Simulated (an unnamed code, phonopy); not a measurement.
## Hf (Hafnium): free energy at 0 K against volume, fitted and tested on a withheld row

System: Hf (Hafnium), 2 Hf in the cell, space group P6_3/mmc. From the study “Grüneisen parameters and expansion of Hf (Hafnium, P6_3/mmc)”.

Method: DFT LDA, scalar-relativistic, plane waves, PAW; PAW set soft_1 (unnamed code). Settings shared by all rows: cutoff 420 eV. The q-mesh is coarse, and the expansion can converge slowly with it.

Computed values, one withheld:

| volume (Å³/atom) | free energy at 0 K (meV/atom) |
| --- | --- |
| 20.204 | 8.33 |
| 20.516 | 2.38 |
| 20.828 | 0.20 |
| 21.141 | ? |
| 21.453 | 6.21 |
| 21.87 | 17.20 |

Q: Choose a law, fit it, and give the withheld free energy at 0 K (volume = 21.141 Å³/atom).

**Law.** Energy against volume follows the Birch–Murnaghan form, which is a polynomial in the Eulerian strain: second order (which fixes B′ at 4), a parabola in t = (V/21.141)^(−2/3) − 1. In symbols, E = c0 + c1 t + c2 t², with free energy at 0 K in meV/atom.

**Fit.** Least squares on 5 rows gives c0 = 1.5724, c1 = -311.287 and c2 = 17336.5.

| volume (Å³/atom) | t | computed | fit | computed − fit |
| --- | --- | --- | --- | --- |
| 20.204 | 0.030684 | 8.33 | 8.343 | -0.013 |
| 20.516 | 0.020208 | 2.38 | 2.361 | 0.019 |
| 20.828 | 0.0099936 | 0.20 | 0.193 | 0.007 |
| 21.453 | -0.0097193 | 6.21 | 6.236 | -0.026 |
| 21.87 | -0.022348 | 17.20 | 17.187 | 0.013 |

The slope vanishes at t = 0.008978, so the minimum lies at V = 21.141 × (1 + t)^(−3/2) = 20.86 Å³/atom. There B = V d²E/dV² = (4/9)(1 + t)² (d²E/dt²) / V = 120 GPa.

**Prediction.** At volume = 21.141 Å³/atom, t = 0, so the law predicts 1.572 meV/atom. The computed value is 1.55 meV/atom, 0.022 below the prediction. The row lies between fitted rows, so this is an interpolation. The miss is 1.3 times the rms residual of the fit, 0.017.

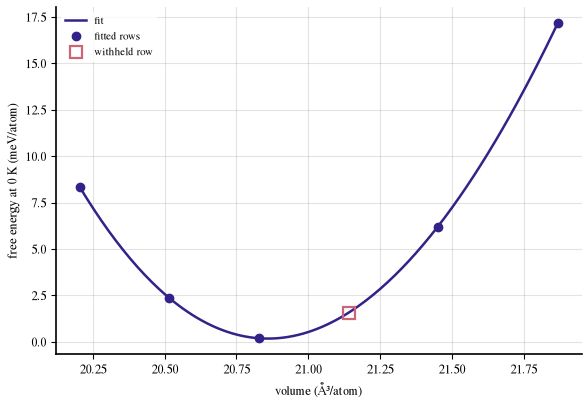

The rows, the fitted law and the withheld row.

Wall times in the study that this comes from, which may hold more runs than are used here (unnamed code, LDA, Hf, 2 atoms, cutoff 420 eV), all on 1 × NVIDIA GB200 (shared by up to 2 runs) with 18 threads of Arm Neoverse V2, shared host:

| run | k-mesh | q-mesh | runs | wall time |
| --- | --- | --- | --- | --- |
| SCF | 6×6×4 | – | 1 | 0.95 s |
| cell relaxation | 15×15×8 | – | 7 | 2.9 to 5.9 s each |
| DFPT phonons | 15×15×8 | 3×3×2 | 6 | 5.2 to 6 s each |

[Hosts, paths, dates, database ids (printed as entryN), source tags and the programs' standing remarks are cut or masked in the printed files.]

[A step with changed settings may run another functional than the one named; its input shows which.]
